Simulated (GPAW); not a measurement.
# Bands by layer and vacuum level of monolayer ScHCl, part 3 of 3

How far below the vacuum do the levels of monolayer ScHCl lie, and where along the normal do they sit?

GPAW 26.7.0; DFT, LDA, PAW datasets of GPAW, plane waves, scalar-relativistic.

So far: Starting point; The crystal that the slab is cut from; Relaxing the atoms.

## Step 4: Bands by layer

The main run: bands along the zone's path, the DOS and the planar potential.

run.py

```python
import json
import numpy as np
from ase import Atoms
from ase.parallel import paropen
from gpaw import GPAW, PW, FermiDirac, Mixer, MixerDif, setup_paths

atoms = Atoms(['Cl', 'Sc', 'H', 'H', 'Sc', 'Cl'],
              cell=[[3.39812, 0.0, 0.0], [-1.69906, 2.942857, 0.0], [0.0, 0.0, 20.743799]],
              scaled_positions=[[0.333333, 0.666667, 0.636428], [0.666667, 0.333333, 0.560281], [-0.0, 0.0, 0.535216], [0.666667, 0.333333, 0.464783], [0.0, 0.0, 0.439717], [0.333333, 0.666667, 0.363572]],
              pbc=(True, True, True))
params = dict(mode=PW(500),
              xc='LDA',
              kpts={'size': (12, 12, 1), 'gamma': True},
              occupations=FermiDirac(0.05),
              nbands=-8,
              maxiter=200,
              txt='gs.txt',
              mixer=Mixer(0.05, 8, 80))
atoms.calc = calc = GPAW(**params)
atoms.get_potential_energy()
ef = calc.get_fermi_level()
nk, ns = len(calc.get_ibz_k_points()), calc.get_number_of_spins()
out = dict(free=atoms.get_potential_energy(force_consistent=True), ef=ef, nel=calc.get_number_of_electrons(), cell=atoms.cell[:], frac=atoms.get_scaled_positions(wrap=False),
           eig=[[calc.get_eigenvalues(k, s) for k in range(nk)] for s in range(ns)], forces=atoms.get_forces(apply_constraint=False))
out['v'] = calc.get_electrostatic_potential().mean(axis=(0, 1))
out['site_potential'] = calc.get_atomic_electrostatic_potentials()
dos = calc.dos(shift_fermi_level=False)
e = ef + np.arange(-30, 12, 0.05)
out['e'], out['dos'] = e - ef, dos.raw_dos(e, width=0.15)
kpts = [[0.333333, 0.333333, 0.0], [0.316667, 0.316667, 0.0], [0.3, 0.3, 0.0], [0.283333, 0.283333, 0.0], ..., [0.35, 0.3, 0.0]]  # list cut here
bands = calc.fixed_density(kpts=kpts, symmetry='off', txt='bands.txt', convergence={'bands': -2})
out['band_e'] = [[bands.get_eigenvalues(k, s) for k in range(len(kpts))] for s in range(ns)]
bands.write('bands.gpw', mode='all')
with paropen('out.json', 'w') as f:
    json.dump(out, f, default=lambda a: a.tolist())
```

Started as:

```console
$ OMP_NUM_THREADS=1 mpirun -n 4 gpaw python run.py > run.log
```

Numbers of over 12 decimals in the logs are rounded to 6 here.

What it wrote:

```text
__  _  _
 | _ |_)|_||  |
 |__||  | ||/\| - 26.7.0

units:  Angstrom and eV
cores:  4
OpenMP: True

Versions:

Paths:

Git-hashes:

OMP_NUM_THREADS: 1

Environment variables:
  GPAW_CPUPY:          False
  GPAW_DEBUG:          False
  GPAW_MPI_BACKEND:    cgpaw
  GPAW_MPI_OPTIONS:    None
  GPAW_NO_C_EXTENSION: False
  GPAW_NO_GPU_MPI:     False
  GPAW_TRACE:          False
  GPAW_USE_GPUS:       False

Input parameters:
  mode=PW(ecut=500.0),
  kpts=MonkhorstPack(size=(12, 12, 1), gamma=True),
  maxiter=200,
  mixer=Pulay(name='pulay', nmaxold=8, beta=0.05, weight=80, sigma=0.015, g_ss=None),
  nbands=-8,
  occupations=Occupations(name='fermi-dirac', width=0.05, fixmagmom=False),
  xc=XC(name='LDA')

Diagonalizing LCAO Hamiltonian
Converting LCAO to pw mode

         Cl

            Sc

       H
            H
       Sc
         Cl

Atoms  # Å, Bohr magnetons
|   | symbol |         x |        y |         z |    initial magnetic moments |
|---|--------|-----------|----------|-----------|-----------------------------|
| 0 |     Cl | -0.000002 | 1.961906 | 13.201935 | ( 0.0000,  0.0000,  0.0000) |
| 1 |     Sc |  1.699062 | 0.980951 | 11.622356 | ( 0.0000,  0.0000,  0.0000) |
| 2 |      H |  0.000000 | 0.000000 | 11.102413 | ( 0.0000,  0.0000,  0.0000) |
| 3 |      H |  1.699062 | 0.980951 |  9.641365 | ( 0.0000,  0.0000,  0.0000) |
| 4 |     Sc |  0.000000 | 0.000000 |  9.121401 | ( 0.0000,  0.0000,  0.0000) |
| 5 |     Cl | -0.000002 | 1.961906 |  7.541864 | ( 0.0000,  0.0000,  0.0000) |

Unit cell  # Å
| periodic |         x |        y |         z |   lengths |     angles |
|----------|-----------|----------|-----------|-----------|------------|
|      yes |  3.398120 | 0.000000 |  0.000000 |  3.398120 |  90.000000 |
|      yes | -1.699060 | 2.942857 |  0.000000 |  3.398119 |  90.000000 |
|      yes |  0.000000 | 0.000000 | 20.743799 | 20.743799 | 120.000010 |

Number of symmetries: 1
Symmetry operations  # r_c * U_cc + t_c -> r_c
|   | kind |            matrix            |
|---|------|------------------------------|
| 0 |  E   |  1, 0, 0,  0, 1, 0,  0, 0, 1 |

BZ-sampling:
  Number of BZ points: 144
  Number of IBZ points: 74

  Monkhorst-Pack size: [12, 12, 1]
  Monkhorst-Pack shift: [0.041667, 0.041667, 0.0]

K-points  # in reciprocal-cell coordinates
|     |                                coordinates |     weight |
|-----|--------------------------------------------|------------|
|   0 | ( -0.00000000,  -0.00000000,   0.00000000) | 0.00694444 |
|   1 | ( -0.00000000,   0.08333333,   0.00000000) | 0.01388889 |
|   2 | ( -0.00000000,   0.16666667,   0.00000000) | 0.01388889 |
|   3 | ( -0.00000000,   0.25000000,   0.00000000) | 0.01388889 |
|   4 | ( -0.00000000,   0.33333333,   0.00000000) | 0.01388889 |
|   5 | ( -0.00000000,   0.41666667,   0.00000000) | 0.01388889 |
|   6 | ( -0.00000000,   0.50000000,   0.00000000) | 0.00694444 |
|   7 | (  0.08333333,  -0.41666667,   0.00000000) | 0.01388889 |
|   8 | (  0.08333333,  -0.33333333,   0.00000000) | 0.01388889 |
|   9 | (  0.08333333,  -0.25000000,   0.00000000) | 0.01388889 |
| ... |                                            |            |
|  73 | (  0.50000000,   0.50000000,   0.00000000) | 0.00694444 |

Plane wave coefficients: 5307
Cutoff: 500.0 eV

Spin-components: 1 (collinear spins)
Bands:           27
Projectors:      28
Spin-degeneracy: 2
Datatype:        complex128

  Storage: CPU
  Wave functions: 169_654_176 bytes (42_413_544 per core)
  Projectors: 182_221_152 bytes (45_555_288 per core)

Parallelization:
  kpt:    4
  domain: 1
  band:   1

Density:
  Valence electrons: 38.0
  Components: 1
  Grid points: [ 18  18 108]
  Charge: 0.0  # |e|

Potential:
  Grid points: [ 18  18 108]

species:
  Cl:
    name:    Chlorine
    Z:       17.0
    valence: 7
    core:    10
    charge:  0.0  # [|e|]
    file:    Cl.LDA.gz
    compensation charges:
      type: gauss
      rc: 0.25  # [Å]
      lmax: 2
    cutoffs:
      filter: 1.40  # [Å]
      core: 1.49  # [Å]
    projectors
    | kind |    occ | energy [eV] | rcut [Å] |
    |------|--------|-------------|----------|
    |   3s |  2.000 |     -20.688 |    0.794 |
    |   3p |  5.000 |      -8.701 |    0.794 |
    |    s |        |       6.523 |    0.794 |
    |    p |        |      18.511 |    0.794 |
    |    d |        |       0.000 |    0.794 |

    Using partial waves for Cl as LCAO basis

  Sc:
    name:    Scandium
    Z:       21.0
    valence: 11
    core:    10
    charge:  0.0  # [|e|]
    file:    Sc.LDA.gz
    compensation charges:
      type: gauss
      rc: 0.39  # [Å]
      lmax: 2
    cutoffs:
      filter: 2.14  # [Å]
      core: 1.08  # [Å]
    projectors
    | kind |    occ | energy [eV] | rcut [Å] |
    |------|--------|-------------|----------|
    |   3s |  2.000 |     -54.706 |    1.228 |
    |   4s |  2.000 |      -4.292 |    1.228 |
    |   3p |  6.000 |     -33.568 |    1.281 |
    |   4p |  0.000 |      -1.520 |    1.281 |
    |   3d |  1.000 |      -3.425 |    1.196 |
    |    d |        |      23.786 |    1.196 |

    Using partial waves for Sc as LCAO basis

  H:
    name:    Hydrogen
    Z:       1.0
    valence: 1
    core:    0
    charge:  0.0  # [|e|]
    file:    H.LDA.gz
    compensation charges:
      type: gauss
      rc: 0.15  # [Å]
      lmax: 2
    cutoffs:
      filter: 0.85  # [Å]
      core: 0.53  # [Å]
    projectors
    | kind |    occ | energy [eV] | rcut [Å] |
    |------|--------|-------------|----------|
    |   1s |  1.000 |      -6.353 |    0.476 |
    |    s |        |      20.858 |    0.476 |
    |    p |        |       0.000 |    0.476 |

    Using partial waves for H as LCAO basis

Reference energy: -66545.773608  # eV

eigensolver:
  PPCG
  Converge bands: occupied
  niter=2

density mixing:
  Pulay-Mixer
  Linear mixing parameters: 0.05
  Old densities: 8
  Fourier metric: weight=80, sigma=0.015

occupation numbers:
  Fermi-Dirac:
    width: 0.0500  # eV

poisson solver:
  ecut: 4000.0  # eV

xc functional:
  name: None

Initialization done in: 2.245 s

convergence criteria:
- Maximum [total energy] change in last 3 cyles: 0.0005 eV / valence electron
- Maximum integral of absolute [dens]ity change: 0.0001 electrons / valence electron
- Maximum integral of absolute [eigenst]ate change: 4e-08 eV^2 / valence electron
maximum number of iterations: 200

SCF iterations
|iter     |     time |      energy | eigst |  dens |
|---------|----------|-------------|-------|-------|
|iter:   1|       0s |  -32.411041 | +0.68 |       |
|iter:   2|       5s |  -32.061636 | -0.67 | -1.20 |
|iter:   3|      10s |  -30.967372 | -0.32 | -1.23 |
|iter:   4|      15s |  -30.913756 | -1.47 | -1.42 |
|iter:   5|      20s |  -30.717115 | -0.94 | -1.48 |
|iter:   6|      25s |  -30.713849 | -2.09 | -1.88 |
|iter:   7|      30s |  -30.710697c| -2.00 | -1.85 |
|iter:   8|      35s |  -30.701641c| -2.64 | -2.19 |
|iter:   9|      40s |  -30.702310c| -3.00 | -2.52 |
|iter:  10|      45s |  -30.701798c| -3.62 | -2.77 |
|iter:  11|      49s |  -30.701777c| -4.80 | -3.23 |
|iter:  12|      54s |  -30.701763c| -4.96 | -3.27 |
|iter:  13|      59s |  -30.701761c| -5.77 | -3.90 |
|iter:  14|      64s |  -30.701762c| -6.78 | -3.88 |
|iter:  15|      69s |  -30.701761c| -6.32 | -4.04c|
|iter:  16|      74s |  -30.701760c| -7.06 | -4.45c|
|iter:  17|      79s |  -30.701760c| -7.88c| -4.64c|

Converged in 17 steps
SCF loop duration: 83.229 s (4.896 s/step)
Energy contributions relative to reference atoms: (reference = -66545.773608)

Energy contributions:
  Kinetic:          22.588074
  Coulomb:         -22.866373
  Zero:              0.341380
  External:          0.000000
  Xc:              -30.760339
  Entropy:          -0.009004
  Spinorbit:         0.000000
  ----------------------------
  Free energy:     -30.706262
  Extrapolated:    -30.701760

dipole moment: (-5.831687, -9.112584, 0.000018)  # |e|*Ang

Fermi level: 0.419
Eigenvalues  # (at kpt = [-0.000, -0.000, 0.000])
| band index |      eig [eV] | occ [0-2] |
|------------|---------------|-----------|
|          0 |       -49.240 |     2.000 |
|        ... |               |           |
|         10 |        -7.943 |     2.000 |
|         11 |        -6.733 |     2.000 |
|         12 |        -4.620 |     2.000 |
|         13 |        -4.111 |     2.000 |
|         14 |        -4.111 |     2.000 |
|         15 |        -4.067 |     2.000 |
|         16 |        -4.067 |     2.000 |
|         17 |        -3.512 |     2.000 |
|         18 |         0.936 |     0.000 |
|         19 |         0.936 |     0.000 |
|         20 |         0.974 |     0.000 |
|         21 |         1.417 |     0.000 |
|         22 |         1.417 |     0.000 |
|         23 |         1.912 |     0.000 |
|         24 |         1.912 |     0.000 |
|         25 |         2.971 |     0.000 |
|         26 |         2.971 |     0.000 |

No gap
No difference between direct/indirect transitions

Forces  # eV/Ang
|        x |        y |        z |
|----------|----------|----------|
|  0.00001 | -0.00001 | -0.00748 |  # Cl   0
| -0.00002 |  0.00001 | -0.00545 |  # Sc   1
|  0.00001 | -0.00000 | -0.02652 |  # H    2
| -0.00001 |  0.00000 |  0.02641 |  # H    3
|  0.00000 | -0.00000 |  0.00588 |  # Sc   4
|  0.00001 | -0.00000 |  0.00697 |  # Cl   5

Force computation time: 0.405  # s

timing:  # [seconds]
  Total:  201.054  # ━━━━━━━━━━━━━━━━━━━━━━━━━━━━━━━━━━━━━━━━━━━━━━━━━━━━━━━━
  Init:     1.829  # ╸
  SCF:     83.229  # ━━━━━━━━━━━━━━━━━━━━━━━
  Forces:   0.405  #

Max RSS: 358.367  # MiB
```

Wall time 3.4 min (4 MPI ranks of Arm Neoverse V1, shared host); 14 min of CPU time.

This step gave:

```yaml
fermi_energy: 0.4186 eV
dos_at_the_fermi_level: 1.113 states/eV/cell
```

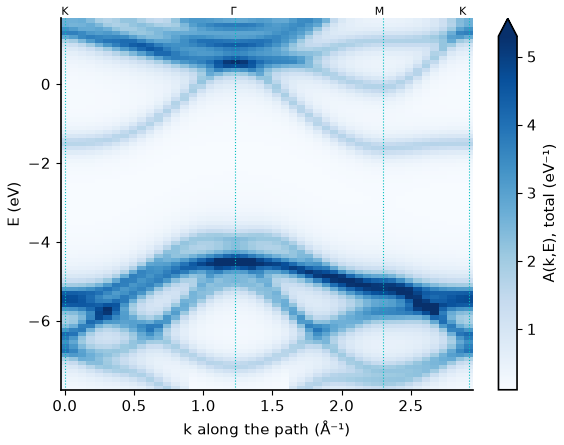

A(k,E), total over k along the path and E. Zero: Fermi level.

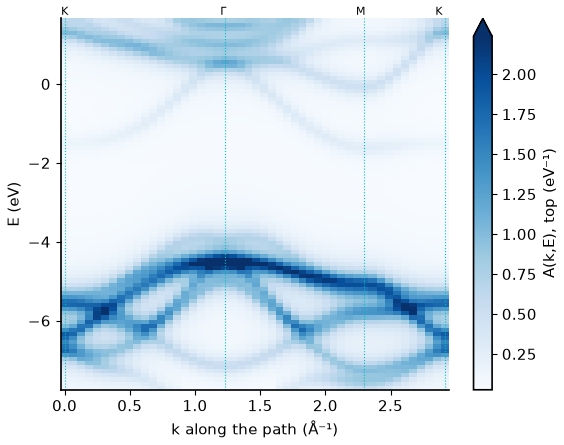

A(k,E), top over k along the path and E. Zero: Fermi level.

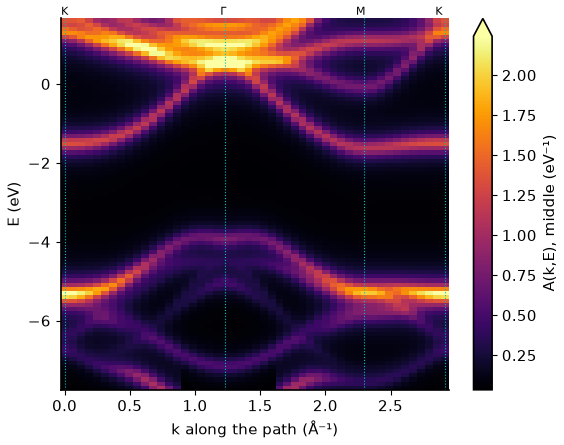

A(k,E), middle over k along the path and E. Zero: Fermi level.

Peaks of A(k,E) at the labelled points: for each region the eleven nearest the zero at most, each over 6 % of that point's highest, and the highest may be left out; weight and spread sum the levels within three half widths or 0.3 eV, so near peaks share levels. Peaks of the spectral function, the first 40 of 54 rows:

| point | weight on | E (eV) | A (1/eV) | weight near the peak | rms spread of levels (eV) |
| --- | --- | --- | --- | --- | --- |
| K | total | -6.74 | 3.997 | 4 | 0.201 |
| K | total | -6.36 | 4.151 | 4 | 0.201 |
| K | total | -5.52 | 4.774 | 4 | 0.13 |
| K | total | -1.5 | 1.653 | 1 | 0 |
| K | total | 1.32 | 3.725 | 3 | 0.203 |
| K | top | -6.74 | 1.767 | 1.816 | 0.2 |
| K | top | -6.36 | 1.881 | 1.816 | 0.2 |
| K | top | -5.56 | 1.8 | 1.244 | 0.112 |
| K | top | -1.5 | 0.147 | 0.08 | 0 |
| K | top | 1.32 | 1.019 | 0.776 | 0.192 |
| K | middle | -6.74 | 0.462 | 0.367 | 0.194 |
| K | middle | -6.36 | 0.39 | 0.367 | 0.194 |
| K | middle | -5.32 | 2.323 | 1.512 | 0.067 |
| K | middle | -1.5 | 1.36 | 0.839 | 0 |
| K | middle | 1.32 | 1.687 | 1.448 | 0.211 |
| Γ | total | -7.16 | 1.651 | 1 | 0 |
| Γ | total | -5 | 2.52 | 5 | 0.213 |
| Γ | total | -4.5 | 6.674 | 6 | 0.321 |
| Γ | total | -3.96 | 2.387 | 5 | 0.232 |
| Γ | total | 0.54 | 5.383 | 5 | 0.23 |
| Γ | total | 0.98 | 4.38 | 7 | 0.401 |
| Γ | total | 1.48 | 3.85 | 4 | 0.248 |
| Γ | top | -7.16 | 0.558 | 0.335 | 0 |
| Γ | top | -4.5 | 3.164 | 2.563 | 0.273 |
| Γ | top | 0.54 | 1.239 | 1.127 | 0.228 |
| Γ | top | 1 | 0.999 | 1.686 | 0.412 |
| Γ | top | 1.48 | 1.04 | 0.998 | 0.246 |
| Γ | middle | -7.16 | 0.536 | 0.33 | 0 |
| Γ | middle | -5.04 | 0.492 | 0.398 | 0.246 |
| Γ | middle | -4.5 | 0.345 | 0.873 | 0.497 |
| Γ | middle | -3.94 | 0.803 | 0.602 | 0.237 |
| Γ | middle | 0.54 | 2.904 | 2.746 | 0.231 |
| Γ | middle | 0.98 | 2.384 | 3.628 | 0.388 |
| Γ | middle | 1.48 | 1.77 | 2.004 | 0.246 |
| M | total | -7.52 | 2.164 | 2 | 0.16 |
| M | total | -7.26 | 2.191 | 2 | 0.16 |
| M | total | -5.78 | 3.632 | 4 | 0.269 |
| M | total | -5.18 | 5.151 | 5 | 0.257 |
| M | total | -1.62 | 1.67 | 1 | 0 |
| M | total | -0.08 | 1.711 | 1 | 0 |

The planar mean, electrostatic potential oscillates, so the rows of the table below give means over windows of 2 Å about each position, cut where the curve ends. Its maxima inside the range that stand out by 2 % of the span (Å: eV): 8.3: -4.95, 10.4: -0.0752, 12.5: -4.95. Its minima: 7.6: -17.5, 9.1: -14.8, 11.6: -14.8, 13.2: -17.5.

From the Fermi level. Table of planar mean, electrostatic potential by z; means over each step:

| z (Å) | planar mean, electrostatic potential (eV) |
| --- | --- |
| 0 | 4.02 |
| 2 | 4.02 |
| 4 | 4.02 |
| 6 | 2.96 |
| 8 | -9.99 |
| 10 | -5.90 |
| 12 | -9.88 |
| 14 | -3.12 |
| 16 | 4.01 |
| 18 | 4.02 |
| 20 | 4.02 |

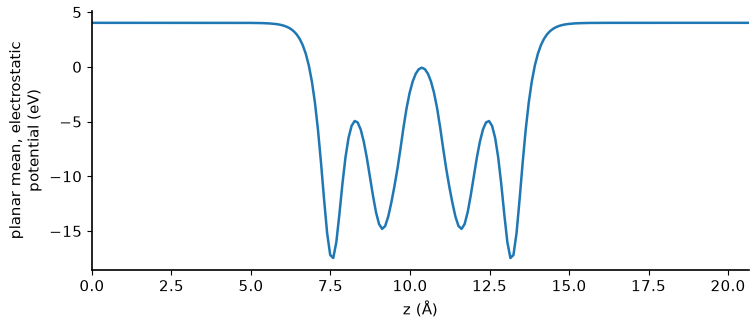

Planar mean, electrostatic potential against z.

The DOS has structure finer than the step of the table below, so its rows give means over 1 eV, whole bins alone (the curve runs from -18.9 to 2.15 eV). Peaks (eV: height): -17.1: 8.28, -7.5: 3.50, -5.8: 6.38, -5.2: 9.18, -1.4: 3.09, 1.1: 7.18, 1.8: 4.68.

DOS against E, zero at the Fermi level; means over each step:

| E (eV) | DOS (states/eV/cell) |
| --- | --- |
| -18 | 0.349 |
| -17 | 3.65 |
| -16 | 5.0e-5 |
| -15 | 0 |
| -14 | 0 |
| -13 | 0 |
| -12 | 0 |
| -11 | 0 |
| -10 | 0 |
| -9 | 0.00430 |
| -8 | 0.855 |
| -7 | 2.92 |
| -6 | 4.80 |
| -5 | 6.60 |
| -4 | 0.824 |
| -3 | 7.5e-5 |
| -2 | 0.481 |
| -1 | 1.24 |
| 0 | 1.27 |
| 1 | 4.63 |

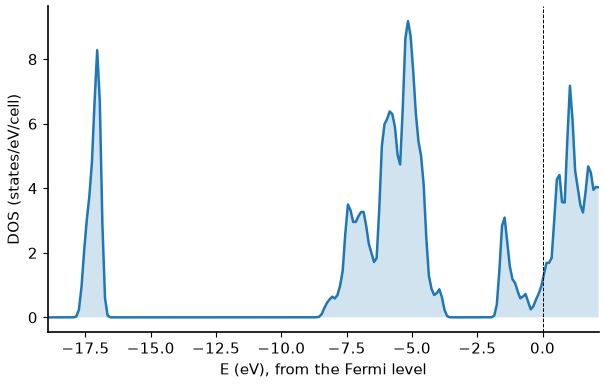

DOS, plotted against E.

Electrostatic potential energy averaged over the atom's compensation charge by atom:

| atom | electrostatic potential energy averaged over the atom's compensation charge (eV) |
| --- | --- |
| Cl1 | -192 |
| Sc2 | -72 |
| H3 | -45 |
| H4 | -45 |
| Sc5 | -72 |
| Cl6 | -192 |

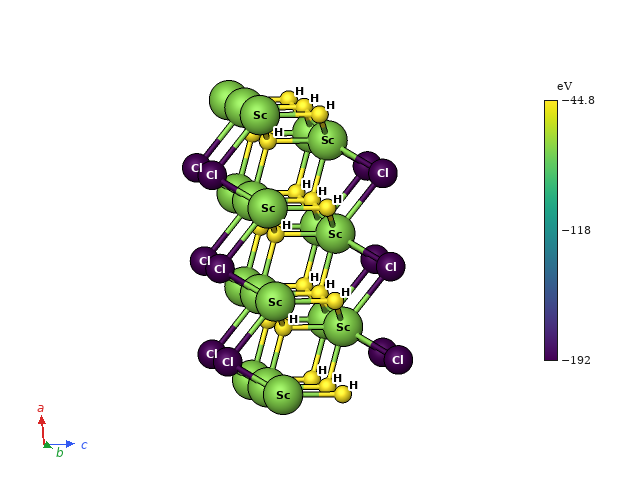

Atoms coloured by electrostatic potential energy averaged over the atom's compensation charge. 3×2×1 cells are drawn. Some periodic images of atoms are drawn too.

States with weight above 0.08 nearest the zero at K of the zone, within the window kept, -8.0 to 1.6 eV (levels that the program groups as degenerate share a row):

| E (eV) | weight, total | weight, top | weight, middle |
| --- | --- | --- | --- |
| -6.75 | 2.00 | 0.89 | 0.23 |
| -6.35 | 2.00 | 0.93 | 0.14 |
| -5.60 | 1.00 | 0.47 | 0.06 |
| -5.55 | 1.00 | 0.48 | 0.05 |
| -5.32 | 2.00 | 0.30 | 1.41 |
| -1.50 | 1.00 | 0.08 | 0.84 |
| 1.30 | 2.00 | 0.56 | 0.87 |

States with weight above 0.08 nearest the zero at Γ of the zone, within the window kept, -8.0 to 1.6 eV (levels that the program groups as degenerate share a row):

| E (eV) | weight, total | weight, top | weight, middle |
| --- | --- | --- | --- |
| -7.15 | 1.00 | 0.34 | 0.33 |
| -5.04 | 1.00 | 0.36 | 0.27 |
| -4.53 | 2.00 | 0.96 | 0.07 |
| -4.49 | 2.00 | 0.98 | 0.06 |
| -3.93 | 1.00 | 0.26 | 0.47 |
| 0.52 | 2.00 | 0.43 | 1.15 |
| 0.56 | 1.00 | 0.26 | 0.48 |
| 1.00 | 2.00 | 0.44 | 1.12 |
| 1.49 | 2.00 | 0.56 | 0.88 |

States with weight above 0.08 nearest the zero at M of the zone, within the window kept, -8.0 to 1.6 eV (levels that the program groups as degenerate share a row):

| E (eV) | weight, total | weight, top | weight, middle |
| --- | --- | --- | --- |
| -7.24 | 1.00 | 0.48 | 0.04 |
| -5.85 | 1.00 | 0.37 | 0.25 |
| -5.74 | 1.00 | 0.43 | 0.13 |
| -5.30 | 1.00 | 0.12 | 0.77 |
| -5.23 | 1.00 | 0.28 | 0.45 |
| -5.05 | 1.00 | 0.49 | 0.02 |
| -5.02 | 1.00 | 0.50 | 0.01 |
| -1.63 | 1.00 | 0.16 | 0.68 |
| -0.08 | 1.00 | 0.29 | 0.41 |
| 1.10 | 1.00 | 0.16 | 0.67 |

The largest force component on a free atom is 0.027 eV/Å, so the atoms are at rest for these settings too.

## Step 5: What came out

```yaml
work_function: 4.02 eV
```

What this shows: The Fermi level of monolayer ScHCl lies 4.02 eV below the vacuum. The structure comes from a computed Materials Project entry, not from a measurement. Runs of this task that aren't shown: a run on the same cell and settings as one shown (GPAW). Small or evenly spaced maxima in the DOS and spectra can be ripples of the k-mesh.

[Logs are printed without paths, hosts, clocks, repeated set-up lines and the standing remarks that a program may print on its own settings, such as how far it seeks lower states.]

[Hosts, paths, dates, database ids (printed as entryN), source tags and the programs' standing remarks are cut or masked in the printed files.]

[Maps of the electrostatic potential energy from the unnamed code leave out the sawtooth potential of an applied field or a dipole correction, so their vacuum need not be flat; work functions include it.]
